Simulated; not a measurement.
# Na2CO3: one candidate structure, part 2 of 4

Aim: relax Na2CO3 from this start, structure listed in a database for this formula (P6_3/mmc, No. 194), and see where it ends.

DFT PBE, scalar-relativistic, plane waves, PAW. Earlier steps stand in the parts before.

## Step 3: The relaxation

File input.yaml:

```yaml
crystal:
  lattice:
    - [5.2105698546, 0.0, 0.0]
    - [-2.6052849273, 4.5124858623, 0.0]
    - [0.0, 0.0, 6.07265765]
  atoms:
    - { symbol: Na, position: [0.33333333, 0.66666667, 0.25] }
    - { symbol: Na, position: [0.66666667, 0.33333333, 0.75] }
    - { symbol: Na, position: [0.0, 0.0, 0.5] }
    - { symbol: Na, position: [0.0, 0.0, 0.0] }
    - { symbol: C, position: [0.66666667, 0.33333333, 0.25] }
    - { symbol: C, position: [0.33333333, 0.66666667, 0.75] }
    - { symbol: O, position: [0.80963158, 0.61926317, 0.25] }
    - { symbol: O, position: [0.19036842, 0.38073683, 0.75] }
    - { symbol: O, position: [0.19036841, 0.80963158, 0.75] }
    - { symbol: O, position: [0.38073683, 0.19036841, 0.25] }
    - { symbol: O, position: [0.80963159, 0.19036842, 0.25] }
    - { symbol: O, position: [0.61926317, 0.80963159, 0.75] }
basis:
  ecutwfc: 420
kpoints:
  mp_grid: { grid: [6, 6, 4] }
hamiltonian:
  xc: pbe
scf:
  occupations: { method: gaussian, width: 0.02 }
output:
  forces: true
  stress: true
  eigenvalues: true
relax:
  adjacent_minimum: "off"
  f_tol: 0.01
  max_steps: 80
  cell: { stress_tol: 0.05 }
```

Started as:

```sh
dft run input.yaml --threads 1 --pin off --max-ram 2560MiB --backend cpu --events-out ev --progress --plain --runs-dir out
```

Output:

```text
Warning: RAYON_NUM_THREADS=1 ignored (pool sized by the plan → 1); use --threads N
Engine: dft, aarch64-unknown-linux-gnu
Pseudopotentials: kind: paw
Pseudopotential: Na, paw, valence charge 9, recommended cutoff 420 eV (normal), Na.paw
Pseudopotential: C, paw, valence charge 4, recommended cutoff 420 eV (normal), C.paw
Pseudopotential: O, paw, valence charge 6, recommended cutoff 420 eV (normal), O.paw
Functional definition: PBE
  parameter kappa = 0.804
  parameter beta = 0.06672455060314922
  exchange = pbe_x(kappa = kappa, mu = beta*pi^2/3)
  correlation = pbe_c(beta = beta)
Crystal: 12 atoms, lattice volume = 142.784 Å³
Basis set: ecut = 420 eV, 2775 PW (Γ), exchange–correlation on 72×72×90 points (8 copies of the dense FFT grid, shifted against one another)
Bands: 52, of which v1, the nominal top of the filled ones, is band 40 counted from 1 (39 counted from 0)
Symmetry: 24 space group operations
Space group: P63/mmc (ITA 194), of the structure as read, at distance tolerance 5.2e-5 Å
k-points: 21 of 144
Non-local potential: Na, projectors of the file, l = 0: 3, l = 1: 2, l = 2: 1
Non-local potential: C, projectors of the file, l = 0: 2, l = 1: 2, l = 2: 1
Non-local potential: O, projectors of the file, l = 0: 2, l = 1: 2, l = 2: 1
PAW form: soft (Blöchl's): semilocal exchange-correlation on the pseudo side does not see the compensation charge
PAW one-centre angular grid: Na, 110 points (default); XC on 64 Gauss nodes
PAW one-centre angular grid: C, 110 points (default); XC on 64 Gauss nodes
PAW one-centre angular grid: O, 110 points (default); XC on 64 Gauss nodes
Initial density: superposition of atomic densities (neutral atoms: chi_scale 0, normalization atom), corrected by the library's trained network
Initial wavefunctions: pseudopotential atomic-orbital guess
Functional: x = pbe(κ = 0.804, μ = 0.2195149727645171), c = pbe(β = 0.06672455060314922)
SCF iter   1: F=—  HF=-9857.855497 eV  |F-HF|=—  |Δ(HF+E_count)|=         —  Δρ=1.19e-3  dr2=7.80e-4  ethr=1.77e-3  ⟨swp⟩=6.6  Hψ=4428  notcnv=0  defer=3
preconditioner: auto → Resta (q_TF=auto, 2.477 Å⁻¹)  ε∞=2.6  [insulator: Δε(μ)=3.445 eV  Ē_g=21.017 eV  σ=0.020 eV  W_gap=1.00  n_scr=28 (ndim 8)  ℏωp=26.4 eV  f_vac=0.136  D(μ)=0.00/eV (n_scr^D=0)  ε∞_Penn≈2.6]
SCF iter   2: F=—  HF=-9857.855117 eV  |F-HF|=—  |Δ(HF+E_count)|=   3.80e-4  Δρ=6.10e-4  dr2=1.60e-4  ethr=9.75e-7  ⟨swp⟩=2.9  Hψ=2269  notcnv=0  defer=112
SCF iter   3: F=—  HF=-9857.855979 eV  |F-HF|=—  |Δ(HF+E_count)|=   8.62e-4  Δρ=1.83e-4  dr2=2.80e-5  ethr=2.00e-7  ⟨swp⟩=2.2  Hψ=1696  notcnv=0  defer=112
SCF iter   4: F=—  HF=-9857.856050 eV  |F-HF|=—  |Δ(HF+E_count)|=   7.13e-5  Δρ=5.01e-5  dr2=2.29e-6  ethr=3.50e-8  ⟨swp⟩=2.0  Hψ=1570  notcnv=0  defer=112
SCF iter   5: F=—  HF=-9857.856051 eV  |F-HF|=—  |Δ(HF+E_count)|=   9.59e-7  Δρ=1.55e-5  dr2=1.91e-7  ethr=2.86e-9  ⟨swp⟩=2.0  Hψ=1559  notcnv=0  defer=112
SCF iter   6: F=-9857.856052 eV  HF=-9857.856052 eV  |F-HF|=6.28e-8  |Δ(HF+E_count)|=   5.01e-7  Δρ=5.05e-6  dr2=1.43e-8  ethr=1.25e-10  ⟨swp⟩=10.3  Hψ=4586  notcnv=0
SCF 1 converged in 6 iterations: F = -9857.856052 eV  dr2 = 1.43e-8
relax step   1: F+E_penalty+E_count = -9857.85605196 eV  Δ(F+E_penalty+E_count) = +0.000e0 eV  max|allowed force component| = 9.768e-2 eV/Å  Δτ_max = 0.0000 Å  P = +3.519 GPa  Ω = 142.784 Å³  (6 SCF iters, dr2 threshold 1.00e-7 eV, accepted)
Crystal: 12 atoms, lattice volume = 147.189 Å³
Basis set: ecut = 420 eV, 2955 PW (Γ), exchange–correlation on 72×72×90 points (8 copies of the dense FFT grid, shifted against one another)
Initial density: handed on by an earlier stage of this run
Initial wavefunctions: those handed on with the density
iter 1 solved again at ethr=1.42e-5 eV; its pass at ethr=3.10e-3 eV (dr2=1.13e-2 eV) is discarded
SCF iter   1: F=—  HF=-9857.908395 eV  |F-HF|=—  |Δ(HF+E_count)|=         —  Δρ=2.76e-3  dr2=1.10e-2  ethr=1.42e-5  ⟨swp⟩=3.5  Hψ=4436  notcnv=0
preconditioner: auto → Resta (q_TF=auto, 2.465 Å⁻¹)  ε∞=2.6  [insulator: Δε(μ)=3.335 eV  Ē_g=20.823 eV  σ=0.020 eV  W_gap=1.00  n_scr=40 (ndim 8)  ℏωp=26.0 eV  f_vac=0.156  D(μ)=0.00/eV (n_scr^D=0)  ε∞_Penn≈2.6]
SCF iter   2: F=—  HF=-9857.905284 eV  |F-HF|=—  |Δ(HF+E_count)|=   3.11e-3  Δρ=1.35e-3  dr2=2.41e-3  ethr=1.37e-5  ⟨swp⟩=2.0  Hψ=1718  notcnv=0
SCF iter   3: F=—  HF=-9857.904725 eV  |F-HF|=—  |Δ(HF+E_count)|=   5.59e-4  Δρ=5.47e-4  dr2=5.45e-4  ethr=3.02e-6  ⟨swp⟩=2.1  Hψ=1763  notcnv=0
SCF iter   4: F=—  HF=-9857.904649 eV  |F-HF|=—  |Δ(HF+E_count)|=   7.63e-5  Δρ=1.36e-4  dr2=2.58e-5  ethr=6.81e-7  ⟨swp⟩=2.0  Hψ=1562  notcnv=0
SCF iter   5: F=—  HF=-9857.904660 eV  |F-HF|=—  |Δ(HF+E_count)|=   1.16e-5  Δρ=5.29e-5  dr2=3.06e-6  ethr=3.22e-8  ⟨swp⟩=2.7  Hψ=1937  notcnv=0
SCF iter   6: F=-9857.904664 eV  HF=-9857.904664 eV  |F-HF|=1.08e-7  |Δ(HF+E_count)|=   3.74e-6  Δρ=7.16e-6  dr2=7.64e-8  ethr=1.50e-9  ⟨swp⟩=7.6  Hψ=4608  notcnv=0
SCF 2 converged in 6 iterations: F = -9857.904664 eV  dr2 = 7.64e-8
relax step   2: F+E_penalty+E_count = -9857.90466406 eV  Δ(F+E_penalty+E_count) = -4.861e-2 eV  max|allowed force component| = 3.507e-3 eV/Å  Δτ_max = 0.0062 Å  P = +1.381 GPa  Ω = 147.189 Å³  energy of the carried Pulay correction = -1.499e-2 eV  (6 SCF iters, dr2 threshold 1.20e-6 eV, accepted)
Crystal: 12 atoms, lattice volume = 150.809 Å³
Basis set: ecut = 420 eV, 2991 PW (Γ), exchange–correlation on 72×72×90 points (8 copies of the dense FFT grid, shifted against one another)
iter 1 solved again at ethr=7.54e-6 eV; its pass at ethr=3.10e-3 eV (dr2=6.04e-3 eV) is discarded
SCF iter   1: F=—  HF=-9857.911222 eV  |F-HF|=—  |Δ(HF+E_count)|=         —  Δρ=1.96e-3  dr2=5.98e-3  ethr=7.54e-6  ⟨swp⟩=3.6  Hψ=4668  notcnv=0
preconditioner: auto → Resta (q_TF=auto, 2.455 Å⁻¹)  ε∞=2.5  [insulator: Δε(μ)=3.256 eV  Ē_g=20.714 eV  σ=0.020 eV  W_gap=1.00  n_scr=40 (ndim 8)  ℏωp=25.7 eV  f_vac=0.165  D(μ)=0.00/eV (n_scr^D=0)  ε∞_Penn≈2.5]
SCF iter   2: F=—  HF=-9857.909584 eV  |F-HF|=—  |Δ(HF+E_count)|=   1.64e-3  Δρ=9.88e-4  dr2=1.40e-3  ethr=7.48e-6  ⟨swp⟩=2.1  Hψ=1731  notcnv=0
SCF iter   3: F=—  HF=-9857.909316 eV  |F-HF|=—  |Δ(HF+E_count)|=   2.68e-4  Δρ=4.03e-4  dr2=2.90e-4  ethr=1.75e-6  ⟨swp⟩=2.8  Hψ=1900  notcnv=0
SCF iter   4: F=—  HF=-9857.909291 eV  |F-HF|=—  |Δ(HF+E_count)|=   2.44e-5  Δρ=1.10e-4  dr2=1.70e-5  ethr=3.63e-7  ⟨swp⟩=2.0  Hψ=1539  notcnv=0
SCF iter   5: F=—  HF=-9857.909297 eV  |F-HF|=—  |Δ(HF+E_count)|=   5.91e-6  Δρ=3.93e-5  dr2=1.81e-6  ethr=2.12e-8  ⟨swp⟩=2.8  Hψ=2060  notcnv=0
SCF iter   6: F=-9857.909299 eV  HF=-9857.909299 eV  |F-HF|=6.30e-8  |Δ(HF+E_count)|=   2.27e-6  Δρ=5.11e-6  dr2=4.37e-8  ethr=1.50e-9  ⟨swp⟩=7.7  Hψ=4517  notcnv=0
SCF 3 converged in 6 iterations: F = -9857.909299 eV  dr2 = 4.37e-8
relax step   3: F+E_penalty+E_count = -9857.90929943 eV  Δ(F+E_penalty+E_count) = -4.635e-3 eV  max|allowed force component| = 1.268e-2 eV/Å  Δτ_max = 0.0041 Å  P = +0.048 GPa  Ω = 150.809 Å³  energy of the carried Pulay correction = -2.698e-2 eV  (6 SCF iters, dr2 threshold 1.20e-6 eV, accepted)
[... 9 lines left out ...]
relax step   4: F+E_penalty+E_count = -9857.90860924 eV  Δ(F+E_penalty+E_count) = +6.902e-4 eV  max|allowed force component| = 1.046e-3 eV/Å  Δτ_max = 0.0003 Å  P = -0.001 GPa  Ω = 151.042 Å³  energy of the carried Pulay correction = -2.774e-2 eV  (5 SCF iters, dr2 threshold 2.39e-8 eV, accepted)
[... 11 lines left out ...]
relax step   5: F+E_penalty+E_count = -9857.94895058 eV  Δ(F+E_penalty+E_count) = -4.034e-2 eV  max|allowed force component| = 3.931e-3 eV/Å  Δτ_max = 0.0000 Å  P = +0.422 GPa  Ω = 151.042 Å³  stress off target by 6.57e-1 GPa  SCF on the basis re-selected at this cell (its energy is not comparable with the rows above)  (7 SCF iters)
[... 11 lines left out ...]
relax step   6: F+E_penalty+E_count = -9857.94697954 eV  Δ(F+E_penalty+E_count) = +1.971e-3 eV  max|allowed force component| = 1.337e-3 eV/Å  Δτ_max = 0.0002 Å  P = +0.078 GPa  Ω = 152.526 Å³  energy of the carried Pulay correction = -5.510e-3 eV  (5 SCF iters, dr2 threshold 1.08e-6 eV, accepted)
[... 10 lines left out ...]
relax step   7: F+E_penalty+E_count = -9857.94577616 eV  Δ(F+E_penalty+E_count) = +1.203e-3 eV  max|allowed force component| = 3.407e-4 eV/Å  Δτ_max = 0.0000 Å  P = +0.001 GPa  Ω = 152.875 Å³  energy of the carried Pulay correction = -6.848e-3 eV  (5 SCF iters, dr2 threshold 3.94e-8 eV, accepted)
[... 9 lines left out ...]
relax step   8: F+E_penalty+E_count = -9857.95293911 eV  Δ(F+E_penalty+E_count) = -7.163e-3 eV  max|allowed force component| = 5.824e-4 eV/Å  Δτ_max = 0.0000 Å  P = +0.037 GPa  Ω = 152.875 Å³  stress off target by 1.11e-1 GPa  SCF on the basis re-selected at this cell (its energy is not comparable with the rows above)  (6 SCF iters)
[... 10 lines left out ...]
relax step   9: F+E_penalty+E_count = -9857.95210812 eV  Δ(F+E_penalty+E_count) = +8.310e-4 eV  max|allowed force component| = 1.199e-3 eV/Å  Δτ_max = 0.0005 Å  P = +0.003 GPa  Ω = 153.119 Å³  energy of the carried Pulay correction = -9.578e-4 eV  (5 SCF iters, dr2 threshold 3.07e-8 eV, accepted)
iter 1 solved again at ethr=2.02e-8 eV; its pass at ethr=3.10e-3 eV (dr2=1.61e-5 eV) is discarded
SCF iter   1: F=—  HF=-9857.952856 eV  |F-HF|=—  |Δ(HF+E_count)|=         —  Δρ=7.62e-5  dr2=2.66e-7  ethr=2.02e-8  ⟨swp⟩=3.9  Hψ=7833  notcnv=0
preconditioner: auto → Resta (q_TF=auto, 2.449 Å⁻¹)  ε∞=2.5  [insulator: Δε(μ)=3.187 eV  Ē_g=20.666 eV  σ=0.020 eV  W_gap=1.00  n_scr=40 (ndim 8)  ℏωp=25.5 eV  f_vac=0.171  D(μ)=0.00/eV (n_scr^D=0)  ε∞_Penn≈2.5]
SCF iter   2: F=—  HF=-9857.953090 eV  |F-HF|=—  |Δ(HF+E_count)|=   2.34e-4  Δρ=3.84e-5  dr2=6.80e-8  ethr=3.33e-10  ⟨swp⟩=2.0  Hψ=1932  notcnv=0
SCF iter   3: F=—  HF=-9857.953164 eV  |F-HF|=—  |Δ(HF+E_count)|=   7.41e-5  Δρ=4.10e-6  dr2=3.96e-9  ethr=8.50e-11  ⟨swp⟩=2.0  Hψ=1930  notcnv=0
SCF iter   4: F=—  HF=-9857.953165 eV  |F-HF|=—  |Δ(HF+E_count)|=   6.33e-7  Δρ=5.30e-7  dr2=5.76e-10  ethr=4.95e-12  ⟨swp⟩=2.0  Hψ=1932  notcnv=0
SCF iter   5: F=-9857.953165 eV  HF=-9857.953165 eV  |F-HF|=4.49e-10  |Δ(HF+E_count)|=  6.29e-10  Δρ=2.61e-7  dr2=1.12e-10  ethr=1.00e-12  ⟨swp⟩=5.3  Hψ=3585  notcnv=0
SCF 10 converged in 5 iterations: F = -9857.953165 eV  dr2 = 1.12e-10
relax step  10: F+E_penalty+E_count = -9857.95316479 eV  Δ(F+E_penalty+E_count) = -1.057e-3 eV  max|allowed force component| = 1.264e-3 eV/Å  Δτ_max = 0.0000 Å  P = +0.005 GPa  Ω = 153.119 Å³  stress off target by 2.33e-2 GPa  SCF on the basis re-selected at this cell (its energy is not comparable with the rows above)  (5 SCF iters)
basis re-selected at this cell: Δ(F+E_penalty+E_count) = -1.057e-3 eV, ΔP = +0.002 GPa vs the last step (what re-selecting the basis moved, of the pressure what is left beyond the Pulay correction that the steps carried, after the strain that the cell walked since its last selection, with what the two solves' SCF thresholds leave and, on support functions, any second-order correction that the steps lacked; it is no measure of the basis error at this ecutwfc). This SCF's stress stands 2.33e-2 GPa from its target on what of the cell is left free (relax.cell.stress_tol is 5.00e-2 GPa) and its largest allowed force component is 1.26e-3 eV/Å (relax.f_tol is 1.00e-2 eV/Å): within both
SCF converged after 5 iterations
Free energy (F): -9857.953165 eV
Harris-Foulkes:  -9857.953165 eV  (|F-HF|=4.49e-10)
Internal energy: -9857.953165 eV  (E = F + TS)
E sigma→0 (E₀):  -9857.953165 eV
Fermi energy:    4.933603 eV
--- Per-component energies (eV) ---
  E_band       = -1039.161942
  E_kinetic    = 1721.531926
  E_local      = -7745.802417  (includes V_loc(G=0)·N_el)
  E_nonlocal   = 803.278316
  E_hartree    = 2727.797567
  E_xc         = -695.551542
  E_vxc        = -885.055348  (∫ρ·V_xc dr)
  E_paw        = -2201.166024  (= ΣΔE_a)
  E_vpaw       = -388.724614  (= ΣTr[D̂ρ^β])
  E_aug_tail   = 0.014949  (compensation charges beyond the density's cutoff)
  E_ewald      = -4468.055939
  E_smearing   = -0.000000  (= −TS)
  E_closure    = -0.000000  (closes the sum)
  Σ components = -9857.953165   (vs F -9857.953165, Δ=0.00e0)
--- Forces (eV/Å), atoms counted from 1 ---
  atom   1  Na     0.00000000    -0.00000000    -0.00000000
  atom   2  Na     0.00000000     0.00000000     0.00000000
  atom   3  Na     0.00000000     0.00000000     0.00000000
  atom   4  Na    -0.00000000     0.00000000    -0.00000000
  atom   5  C      0.00000000    -0.00000000    -0.00000000
  atom   6  C      0.00000000     0.00000000     0.00000000
  atom   7  O     -0.00000000    -0.00126389    -0.00000000
  atom   8  O      0.00000000     0.00126389     0.00000000
  atom   9  O      0.00109456    -0.00063195     0.00000000
  atom  10  O      0.00109456     0.00063195     0.00000000
  atom  11  O     -0.00109456     0.00063195    -0.00000000
  atom  12  O     -0.00109456    -0.00063195    -0.00000000
  max |Σ_I F_I| component: 2.49e-17 eV/Å
--- Stress (GPa, compression-positive) ---
       -0.004269       0.000000       0.000000
        0.000000      -0.004269       0.000000
        0.000000       0.000000       0.023278
  P = ⅓ Tr σ = 0.0049 GPa (0.049 kbar)
--- Band table (eV; the first three rows and the last of 21) ---
  k-point 0: bands = ["-47.4496", "-47.4495", "-46.3247", "-46.3186", "-19.4433", "-19.4387", "-19.3273", "-19.3273", "-19.3255", "-19.3255", "-18.6647", "-18.5034", "-18.2962", "-18.2962", "-18.2532", "-18.2532", "-18.1908", "-18.0727", "-15.2692", "-15.2692", "-15.2381", "-15.2381", "-4.9739", "-4.6885", "-2.9615", "-2.6469", "-2.6469", "-2.6160", "-2.6160", "-2.2584", "1.3245", "1.3245", "1.4788", "1.4788", "1.5653", "1.5653", "1.6412", "1.6412", "3.2438", "3.3402", "6.5270", "7.9983", "8.6957", "10.2010", "10.8755", "12.5408", "12.8113", "13.1298", "13.1298", "13.3672", "13.3672", "13.3955"]
  k-point 1: bands = ["-47.4496", "-47.4495", "-46.3238", "-46.3195", "-19.4439", "-19.4406", "-19.3270", "-19.3270", "-19.3257", "-19.3257", "-18.6431", "-18.5305", "-18.2900", "-18.2900", "-18.2596", "-18.2596", "-18.1686", "-18.0865", "-15.2646", "-15.2646", "-15.2426", "-15.2426", "-4.9383", "-4.7386", "-2.8615", "-2.6434", "-2.6434", "-2.6217", "-2.6217", "-2.3685", "1.2942", "1.2942", "1.4420", "1.4420", "1.5753", "1.5753", "1.7126", "1.7126", "3.2579", "3.3260", "6.8987", "7.9823", "8.6078", "9.5966", "10.9744", "12.8167", "13.1443", "13.1443", "13.1536", "13.3803", "13.3803", "13.5121"]
  k-point 2: bands = ["-47.4496", "-47.4496", "-46.3217", "-46.3217", "-19.4435", "-19.4435", "-19.3264", "-19.3264", "-19.3264", "-19.3264", "-18.5892", "-18.5892", "-18.2749", "-18.2749", "-18.2749", "-18.2749", "-18.1237", "-18.1237", "-15.2535", "-15.2535", "-15.2535", "-15.2535", "-4.8453", "-4.8453", "-2.6334", "-2.6334", "-2.6334", "-2.6334", "-2.6206", "-2.6206", "1.3243", "1.3243", "1.3243", "1.3243", "1.6953", "1.6953", "1.6953", "1.6953", "3.2923", "3.2923", "7.7245", "7.7245", "8.6232", "8.6232", "11.9694", "11.9694", "13.2887", "13.2887", "13.2887", "13.2887", "13.5077", "13.5077"]
  k-point 20: bands = ["-47.4495", "-47.4495", "-46.3217", "-46.3217", "-19.4453", "-19.4453", "-19.3621", "-19.3621", "-19.3334", "-19.3334", "-18.5059", "-18.5059", "-18.2768", "-18.2768", "-18.2667", "-18.2667", "-18.1405", "-18.1405", "-15.3174", "-15.3174", "-15.2642", "-15.2642", "-4.1411", "-4.1411", "-3.0870", "-3.0870", "-2.5792", "-2.5792", "-2.3411", "-2.3411", "0.7775", "0.7775", "1.1315", "1.1315", "1.5017", "1.5017", "1.5167", "1.5167", "2.7498", "2.7498", "8.8170", "8.8170", "9.4519", "9.4519", "10.3013", "10.3013", "11.6741", "11.6741", "14.4779", "14.4779", "14.9386", "14.9386"]
--- Relaxed structure (7 steps of the walk, 7 accepted, 3 SCFs on fresh bases) ---
  F+E_penalty+E_count = -9857.95316479 eV   max|allowed force component| = 1.264e-3 eV/Å   (the final SCF, on the basis selected at the relaxed cell)
  cell:  # Å, volume = 153.1190 Å³
    - [5.275817977812086, 1.0239949412370558e-33, 1.2799936765463198e-33]
    - [-2.637908988906043, 4.568992394527913, -3.074447261013934e-34]
    - [8.95061032713957e-34, 4.475305163569786e-34, 6.352121046226869]
  atoms:
    - { symbol: Na, position: [0.33333333333333326, 0.6666666666666665, 0.24999999999999997] }
    - { symbol: Na, position: [0.6666666666666666, 0.33333333333333326, 0.7499999999999999] }
    - { symbol: Na, position: [6.358976153749868e-20, 4.0670222763947284e-21, 0.49999999999999994] }
    - { symbol: Na, position: [6.358976153749904e-20, 4.0670222763946765e-21, -2.400804629880388e-35] }
    - { symbol: C, position: [0.6666666666666666, 0.33333333333333326, 0.24999999999999997] }
    - { symbol: C, position: [0.33333333333333326, 0.6666666666666665, 0.7499999999999999] }
    - { symbol: O, position: [0.8085414631275056, 0.6170829262550113, 0.24999999999999997] }
    - { symbol: O, position: [0.1914585368724943, 0.3829170737449886, 0.7499999999999999] }
    - { symbol: O, position: [0.19145853687249434, 0.8085414631275056, 0.7499999999999999] }
    - { symbol: O, position: [0.3829170737449886, 0.1914585368724943, 0.24999999999999997] }
    - { symbol: O, position: [0.8085414631275056, 0.1914585368724943, 0.24999999999999997] }
    - { symbol: O, position: [0.6170829262550114, 0.8085414631275056, 0.7499999999999999] }
```

Run time: 1.9 min. Hardware: 1 thread of Arm Neoverse V1, shared host; peak memory 0.44 GiB.

Step by step:

```
step  energy from step 1 (eV/cell)  largest force component (eV/Å)  pressure (GPa)  volume (Å³)
   1                        0.0000                          0.0977            3.52       142.78
   2                       -0.0486                          0.0035            1.38       147.19
   3                       -0.0532                          0.0127            0.05       150.81
   4                       -0.0526                          0.0010            0.00       151.04
   5                       -0.0929                          0.0039            0.42       151.04
   6                       -0.0909                          0.0013            0.08       152.53
   7                       -0.0897                          0.0003            0.00       152.88
   8                       -0.0969                          0.0006            0.04       152.88
   9                       -0.0961                          0.0012            0.00       153.12
  10                       -0.0971                          0.0013            0.00       153.12
```

Step 1 is the start. Steps 5, 8, 10 each repeat the geometry before them on a plane-wave basis chosen anew, so the energy can jump there without any move.

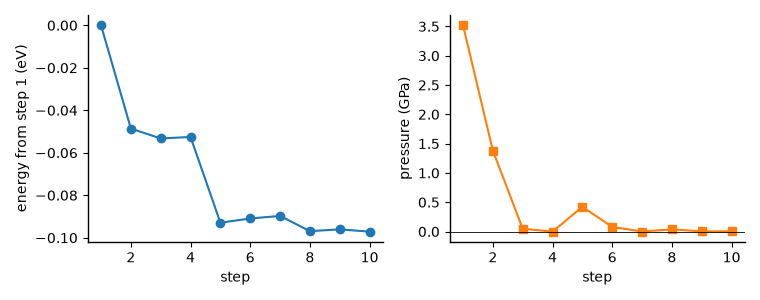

Energy and pressure along the relaxation.

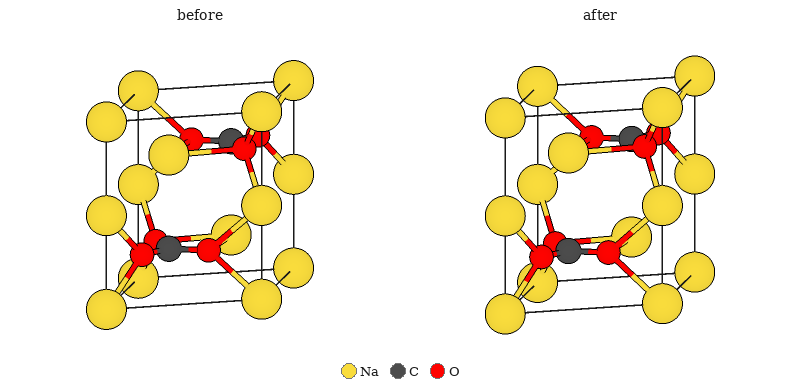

The structure before (left) and after (right) the relaxation, drawn at the same scale.

|  | before | after | change |
| --- | --- | --- | --- |
| a (Å) | 5.211 | 5.276 | +1.3 % |
| b (Å) | 5.211 | 5.276 | +1.3 % |
| c (Å) | 6.073 | 6.352 | +4.6 % |
| volume (Å³/atom) | 11.90 | 12.76 | +7.2 % |
| shortest distance (Å) | 1.290 | 1.296 | +0.5 % |
| space group (0.01 Å) | P6_3/mmc | P6_3/mmc | same |

The run keeps the 24 symmetry operations of the start, so it could not have lowered the symmetry.

[end of part 2 of 4]
